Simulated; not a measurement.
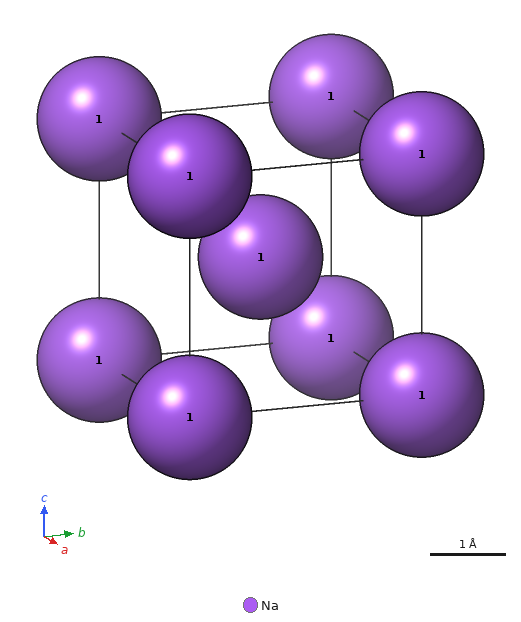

Fig. 1: The structure as given in the input (spheres-only view of the cell 2 times as large as that of the calculation, set on its symmetry axes, seen slightly off an axis; atoms are numbered from 1 in the order of the input).

Elastic-constant calculation, with input and output: Na

System: Na (Im-3m, 1 atom in the cell).
Method: DFT, LDA, PAW with the program's default frozen-core files, scalar-relativistic; elastic constants from stresses of strained cells, no spin polarisation.

The structure derives from an entry of the Crystallography Open Database. It belongs to a series of runs on one base structure; here: under 15 GPa. Figures and captions count atoms from 1; the log counts them from 0 in places.

What the program printed
```
Engine: dft, x86_64-unknown-linux-gnu
Pseudopotentials: kind: paw
Pseudopotential: Na, paw, valence charge 9, recommended cutoff 420 eV (normal), Na.paw
Functional definition: SPW92
  exchange = slater_x
  correlation = pw_c
Crystal: 1 atoms, lattice volume = 18.932 Å³
Basis set: ecut = 420 eV, 369 PW (Γ)
Bands: 9, of which v1, the nominal top of the filled ones, is band 5 counted from 1 (4 counted from 0)
Symmetry: 48 space group operations
Space group: Im-3m (ITA 229), of the structure as read, at distance tolerance 2.7e-5 Å
k-points: 195 of 5832
Non-local potential: Na, projectors of the file, l = 0: 3, l = 1: 2, l = 2: 1
PAW form: soft (Blöchl's): semilocal exchange-correlation on the pseudo side does not see the compensation charge
PAW frozen core: Na, regenerated for the run's functional, and the local potential with it (the file was generated under x = pbe(κ = 0.804, μ = 0.2195149727645171), c = pbe(β = 0.06672455060314922))
PAW one-centre angular grid: Na, 110 points (default); XC on 64 Gauss nodes
Initial density: superposition of atomic densities (neutral atoms: chi_scale 0, normalization atom), corrected by the library's trained network
Initial wavefunctions: pseudopotential atomic-orbital guess
Functional: x = slater, c = lda
SCF iter   1: F=—  HF=-1466.194262 eV  |F-HF|=—  |Δ(HF+E_count)|=         —  Δρ=8.87e-3  dr2=6.22e-3  ethr=1.77e-3  ⟨swp⟩=5.0  Hψ=11705  notcnv=0
preconditioner: auto → none  [metal: Δε(μ)=0.141 eV  Ē_g=11.722 eV  σ=0.100 eV  W_gap=0.34  n_scr=0 (ndim 8)  ℏωp=8.5 eV  f_vac=0.000  D(μ)=0.32/eV (n_scr^D=0)]
SCF iter   2: F=—  HF=-1466.189192 eV  |F-HF|=—  |Δ(HF+E_count)|=   5.07e-3  Δρ=1.05e-3  dr2=9.33e-5  ethr=6.92e-5  ⟨swp⟩=2.6  Hψ=4286  notcnv=0
SCF iter   3: F=—  HF=-1466.189196 eV  |F-HF|=—  |Δ(HF+E_count)|=   4.55e-6  Δρ=2.79e-4  dr2=9.04e-6  ethr=1.04e-6  ⟨swp⟩=2.0  Hψ=2511  notcnv=0  defer=3
SCF iter   4: F=—  HF=-1466.189206 eV  |F-HF|=—  |Δ(HF+E_count)|=   9.53e-6  Δρ=1.14e-5  dr2=1.07e-8  ethr=1.00e-7  ⟨swp⟩=1.5  Hψ=1841  notcnv=0  defer=3
SCF iter   5: F=—  HF=-1466.189205 eV  |F-HF|=—  |Δ(HF+E_count)|=   8.42e-7  Δρ=9.08e-7  dr2=2.87e-11  ethr=1.19e-10  ⟨swp⟩=2.0  Hψ=2644  notcnv=0  defer=3
SCF iter   6: F=—  HF=-1466.189205 eV  |F-HF|=—  |Δ(HF+E_count)|=  2.80e-11  Δρ=1.40e-7  dr2=1.07e-12  ethr=3.19e-13 (applied; sched 1.00e-12)  ⟨swp⟩=2.0  Hψ=2462  notcnv=0  defer=12
SCF iter   7: F=-1466.189205 eV  HF=-1466.189205 eV  |F-HF|=2.27e-13  |Δ(HF+E_count)|=  2.27e-13  Δρ=2.49e-8  dr2=2.65e-14  ethr=1.00e-12  ⟨swp⟩=3.7  Hψ=4605  notcnv=0
SCF 1 converged in 7 iterations: F = -1466.189205 eV  dr2 = 2.65e-14
  greatest PAW one-centre occupation: 0.999 electrons in one spin orbital (limit 2), on the Na atom at site 0 (counted from 0), in its partial waves of l = 0
Crystal: 1 atoms, lattice volume = 18.837 Å³
Symmetry: 16 space group operations
k-points: 480 of 5832
Initial density: handed on by an earlier stage of this run
Initial wavefunctions: those handed on with the density
iter 1 solved again at ethr=7.52e-8 eV; its pass at ethr=3.10e-3 eV (dr2=6.77e-6 eV) is discarded
SCF iter   1: F=—  HF=-1466.180250 eV  |F-HF|=—  |Δ(HF+E_count)|=         —  Δρ=1.24e-4  dr2=3.49e-6  ethr=7.52e-8  ⟨swp⟩=2.4  Hψ=37402  notcnv=0  defer=20
preconditioner: auto → none  [metal: Δε(μ)=0.104 eV  Ē_g=11.757 eV  σ=0.100 eV  W_gap=0.25  n_scr=0 (ndim 8)  ℏωp=8.6 eV  f_vac=0.000  D(μ)=0.31/eV (n_scr^D=0)]
SCF iter   2: F=—  HF=-1466.180249 eV  |F-HF|=—  |Δ(HF+E_count)|=   7.99e-7  Δρ=5.47e-5  dr2=5.44e-7  ethr=3.88e-8  ⟨swp⟩=2.2  Hψ=6058  notcnv=0  defer=20
SCF iter   3: F=—  HF=-1466.180247 eV  |F-HF|=—  |Δ(HF+E_count)|=   1.65e-6  Δρ=1.02e-5  dr2=2.49e-8  ethr=6.05e-9  ⟨swp⟩=1.0  Hψ=4298  notcnv=0  defer=20
SCF iter   4: F=—  HF=-1466.180247 eV  |F-HF|=—  |Δ(HF+E_count)|=   4.27e-9  Δρ=7.58e-7  dr2=3.21e-11  ethr=2.77e-10  ⟨swp⟩=2.0  Hψ=6150  notcnv=0  defer=20
SCF iter   5: F=—  HF=-1466.180247 eV  |F-HF|=—  |Δ(HF+E_count)|=  5.48e-11  Δρ=1.06e-7  dr2=4.87e-13  ethr=3.57e-13 (applied; sched 1.00e-12)  ⟨swp⟩=2.4  Hψ=6519  notcnv=0  defer=22
SCF iter   6: F=-1466.180247 eV  HF=-1466.180247 eV  |F-HF|=2.27e-13  |Δ(HF+E_count)|=  4.55e-13  Δρ=7.61e-9  dr2=2.99e-15  ethr=1.00e-12  ⟨swp⟩=4.0  Hψ=12145  notcnv=0
SCF 2 converged in 6 iterations: F = -1466.180247 eV  dr2 = 2.99e-15
Crystal: 1 atoms, lattice volume = 19.026 Å³
iter 1 solved again at ethr=1.17e-8 eV; its pass at ethr=3.10e-3 eV (dr2=1.06e-6 eV) is discarded
SCF iter   1: F=—  HF=-1466.197929 eV  |F-HF|=—  |Δ(HF+E_count)|=         —  Δρ=5.19e-4  dr2=1.06e-6  ethr=1.17e-8  ⟨swp⟩=1.0  Hψ=34696  notcnv=0  defer=14
preconditioner: auto → none  [metal: Δε(μ)=0.101 eV  Ē_g=11.691 eV  σ=0.100 eV  W_gap=0.24  n_scr=0 (ndim 8)  ℏωp=8.5 eV  f_vac=0.000  D(μ)=0.32/eV (n_scr^D=0)]
SCF iter   2: F=—  HF=-1466.197977 eV  |F-HF|=—  |Δ(HF+E_count)|=   4.77e-5  Δρ=2.59e-4  dr2=2.64e-7  ethr=1.17e-8  ⟨swp⟩=1.0  Hψ=4294  notcnv=0  defer=14
SCF iter   3: F=—  HF=-1466.197992 eV  |F-HF|=—  |Δ(HF+E_count)|=   1.59e-5  Δρ=2.75e-7  dr2=5.25e-12  ethr=2.94e-9  ⟨swp⟩=1.0  Hψ=4294  notcnv=0  defer=14
SCF iter   4: F=—  HF=-1466.197992 eV  |F-HF|=—  |Δ(HF+E_count)|=  5.91e-12  Δρ=5.57e-8  dr2=3.03e-13  ethr=1.00e-12  ⟨swp⟩=5.0  Hψ=14784  notcnv=0
SCF iter   5: F=-1466.197992 eV  HF=-1466.197992 eV  |F-HF|=0.00e0  |Δ(HF+E_count)|=  4.77e-12  Δρ=1.26e-8  dr2=8.59e-15  ethr=1.00e-12  ⟨swp⟩=3.9  Hψ=12052  notcnv=0
SCF 3 converged in 5 iterations: F = -1466.197992 eV  dr2 = 8.59e-15
Symmetry: 8 space group operations
k-points: 865 of 5832
iter 1 solved again at ethr=2.96e-8 eV; its pass at ethr=3.10e-3 eV (dr2=2.67e-6 eV) is discarded
SCF iter   1: F=—  HF=-1466.189128 eV  |F-HF|=—  |Δ(HF+E_count)|=         —  Δρ=4.04e-4  dr2=1.09e-6  ethr=2.96e-8  ⟨swp⟩=2.6  Hψ=68536  notcnv=0  defer=36
preconditioner: auto → none  [metal: Δε(μ)=0.104 eV  Ē_g=11.724 eV  σ=0.100 eV  W_gap=0.25  n_scr=0 (ndim 8)  ℏωp=8.5 eV  f_vac=0.000  D(μ)=0.32/eV (n_scr^D=0)]
SCF iter   2: F=—  HF=-1466.189156 eV  |F-HF|=—  |Δ(HF+E_count)|=   2.79e-5  Δρ=2.02e-4  dr2=2.72e-7  ethr=1.21e-8  ⟨swp⟩=1.0  Hψ=7742  notcnv=0  defer=36
SCF iter   3: F=—  HF=-1466.189165 eV  |F-HF|=—  |Δ(HF+E_count)|=   9.37e-6  Δρ=8.43e-7  dr2=4.44e-11  ethr=3.02e-9  ⟨swp⟩=1.0  Hψ=7742  notcnv=0  defer=36
SCF iter   4: F=—  HF=-1466.189165 eV  |F-HF|=—  |Δ(HF+E_count)|=  2.39e-11  Δρ=3.18e-7  dr2=7.01e-12  ethr=4.93e-13 (applied; sched 1.00e-12)  ⟨swp⟩=2.0  Hψ=11703  notcnv=0  defer=37
SCF iter   5: F=—  HF=-1466.189165 eV  |F-HF|=—  |Δ(HF+E_count)|=  3.64e-12  Δρ=9.13e-8  dr2=5.43e-13  ethr=7.79e-14 (applied; sched 1.00e-12)  ⟨swp⟩=2.0  Hψ=11635  notcnv=0  defer=43
SCF iter   6: F=-1466.189165 eV  HF=-1466.189165 eV  |F-HF|=0.00e0  |Δ(HF+E_count)|=  6.82e-13  Δρ=1.91e-8  dr2=2.70e-14  ethr=1.00e-12  ⟨swp⟩=4.0  Hψ=21699  notcnv=0
SCF 4 converged in 6 iterations: F = -1466.189165 eV  dr2 = 2.70e-14
iter 1 solved again at ethr=6.90e-9 eV; its pass at ethr=3.10e-3 eV (dr2=6.21e-7 eV) is discarded
SCF iter   1: F=—  HF=-1466.189128 eV  |F-HF|=—  |Δ(HF+E_count)|=         —  Δρ=4.00e-4  dr2=6.21e-7  ethr=6.90e-9  ⟨swp⟩=1.0  Hψ=62570  notcnv=0  defer=19
SCF iter   2: F=—  HF=-1466.189156 eV  |F-HF|=—  |Δ(HF+E_count)|=   2.79e-5  Δρ=2.00e-4  dr2=1.55e-7  ethr=6.90e-9  ⟨swp⟩=1.0  Hψ=7742  notcnv=0  defer=19
SCF iter   3: F=—  HF=-1466.189165 eV  |F-HF|=—  |Δ(HF+E_count)|=   9.30e-6  Δρ=6.31e-8  dr2=2.56e-13  ethr=1.73e-9  ⟨swp⟩=1.0  Hψ=7742  notcnv=0  defer=19
SCF iter   4: F=-1466.189165 eV  HF=-1466.189165 eV  |F-HF|=4.55e-13  |Δ(HF+E_count)|=  1.14e-12  Δρ=1.43e-8  dr2=2.26e-14  ethr=1.00e-12  ⟨swp⟩=5.0  Hψ=26193  notcnv=0
SCF 5 converged in 4 iterations: F = -1466.189165 eV  dr2 = 2.26e-14
SCF converged after 7 iterations
Free energy (F): -1466.189205 eV
Harris-Foulkes:  -1466.189205 eV  (|F-HF|=2.27e-13)
Internal energy: -1466.178765 eV  (E = F + TS)
E sigma→0 (E₀):  -1466.183985 eV
Entropy (-TS):   -0.010440 eV (-10.440 meV/atom)
Fermi energy:    5.722836 eV
--- Per-component energies (eV) ---
  E_band       = -205.519949
  E_kinetic    = 122.224777
  E_local      = -1226.545715  (includes V_loc(G=0)·N_el)
  E_nonlocal   = 117.401666
  E_hartree    = 435.935292
  E_xc         = -38.695056
  E_vxc        = -50.356649  (∫ρ·V_xc dr)
  E_paw        = -244.603241  (= ΣΔE_a)
  E_vpaw       = -40.114589  (= ΣTr[D̂ρ^β])
  E_aug_tail   = -0.000020  (compensation charges beyond the density's cutoff)
  E_ewald      = -632.037359
  E_core_change = 0.140890  (= ΣΔE_core)
  E_smearing   = -0.010440  (= −TS)
  E_closure    = -0.000000  (closes the sum)
  Σ components = -1466.189205   (vs F -1466.189205, Δ=0.00e0)
--- Forces (eV/Å), atoms counted from 1 ---
  atom   1  Na     0.00000000     0.00000000    -0.00000000
  max |Σ_I F_I| component: 4.62e-32 eV/Å
--- Stress (GPa, compression-positive) ---
       15.017283       0.000000       0.000000
        0.000000      15.017283       0.000000
        0.000000       0.000000      15.017283
  P = ⅓ Tr σ = 15.0173 GPa (150.173 kbar)
--- Band table (eV; the first three rows and the last of 195) ---
  k-point 0: bands = ["-46.8021", "-19.1692", "-19.1692", "-19.1692", "0.6861", "22.2130", "22.2130", "22.2130", "23.9283"]
  k-point 1: bands = ["-46.8008", "-19.1792", "-19.1720", "-19.1693", "0.7749", "21.2775", "21.6610", "22.1291", "23.2236"]
  k-point 2: bands = ["-46.7971", "-19.2079", "-19.1801", "-19.1696", "1.0394", "19.2916", "20.6732", "21.9105", "22.4707"]
  k-point 194: bands = ["-46.7299", "-19.3763", "-19.3763", "-19.3763", "11.2131", "11.2131", "13.4799", "13.4799", "13.4799"]
--- Elastic constants: 2 strain directions × 2 members + reference (group order 48) ---
  dense FFT box of the reference and of every strained cell: 20×20×20
  strains applied: 11, 23; error gains: componentwise 1.00 (the most a stress slope's error grows in a printed constant), spectral 1.73 (1 for all six strains in a standard setting)
  C = ∂σ_k/∂η_j (tension-positive GPa; Voigt order 11 22 33 23 13 12):
        57.265     54.500     54.500     -0.000     -0.000     -0.000
        54.500     57.265     54.500      0.000      0.000      0.000
        54.500     54.500     57.265     -0.000      0.000      0.000
        -0.000     -0.000      0.000     18.985      0.000      0.000
        -0.000     -0.000     -0.000     -0.000     18.985      0.000
        -0.000     -0.000     -0.000      0.000      0.000     18.985
  reference stress σ⁰ (GPa):    -15.017    -15.017    -15.017     -0.000     -0.000     -0.000
  C* (energy form; C + prestress term) asymmetry max|C*_kj − C*_jk| = 7.105e-15 GPa — a small one proves nothing (zero by symmetry where the batch's group is 432, −43m or m−3m); a large one is finite-difference/SCF noise where every solve meets its electron count
  moduli (Voigt/Reuss/Hill, GPa): K = 55.42/55.42/55.42   G = 11.94/3.12/7.53   E = 21.61   ν = 0.435
  mechanically stable: yes (min eigenvalue of sym C = 2.76 GPa)
  strain η (Voigt 11):  stress-route row diagonal C_11 = 57.26 GPa, energy-path curvature d²(F+E_count+ΔE)/dδ²/Ω₀ = 57.62 GPa
         δ    σ_11 (GPa)             F (eV)   n_scf  n_hpsi   n_pw
    -5.000e-3     -15.3069       -1466.1802472       6   78330    382   relax 0 steps, max|allowed force component| 0.00e0 eV/Å
     5.000e-3     -14.7342       -1466.1979925       5   75880    383   relax 0 steps, max|allowed force component| 0.00e0 eV/Å
  strain η (Voigt 23):  stress-route row diagonal C_44 = 18.98 GPa, energy-path curvature d²(F+E_count+ΔE)/dδ²/Ω₀ = 26.92 GPa
         δ    σ_23 (GPa)             F (eV)   n_scf  n_hpsi   n_pw
    -5.000e-3      -0.0949       -1466.1891651       6  139437    382   relax 0 steps, max|allowed force component| 0.00e0 eV/Å
     5.000e-3       0.0949       -1466.1891651       4  114625    382   relax 0 steps, max|allowed force component| 0.00e0 eV/Å
```

The run was set up as follows.

The input
```yaml
crystal:
  lattice:
    - [-1.67897408666, 1.67897408666, 1.67897408666]
    - [1.67897408666, -1.67897408666, 1.67897408666]
    - [1.67897408666, 1.67897408666, -1.67897408666]
  atoms:
    - { symbol: Na, position: [0.0, 0.0, 0.0] }
kpoints:
  mp_grid: { grid: [18, 18, 18] }
scf:
  occupations: { method: fermi_dirac, width: 0.1 }
hamiltonian:
  xc: lda
  pseudopotentials: { kind: paw }
elastic:
  mode: relaxed_ion
  stencil: two_point
  amplitude: 0.005
```

Run as:
```bash
dft run input.yaml --threads 1 --pin off --max-ram 3072MiB --backend cpu --events-out ev --progress --plain --runs-dir out
```

Key numbers

```tsv
quantity	value
outcome	converged
space group (tolerance 0.01 Å)	Im-3m (229)
electrons treated	9
free energy	−1466.1892 eV
Fermi energy	5.723 eV
pressure	15.02 GPa
largest force (length of the vector)	under 0.001 eV/Å
hardware	1 thread of Intel Xeon (Sapphire Rapids), 64 GiB of memory available, shared host
wall time	16 s
peak memory	0.48 GiB
```

Notes

The cell is under a pressure of 15.0 GPa at this level, so it is not at its equilibrium volume.
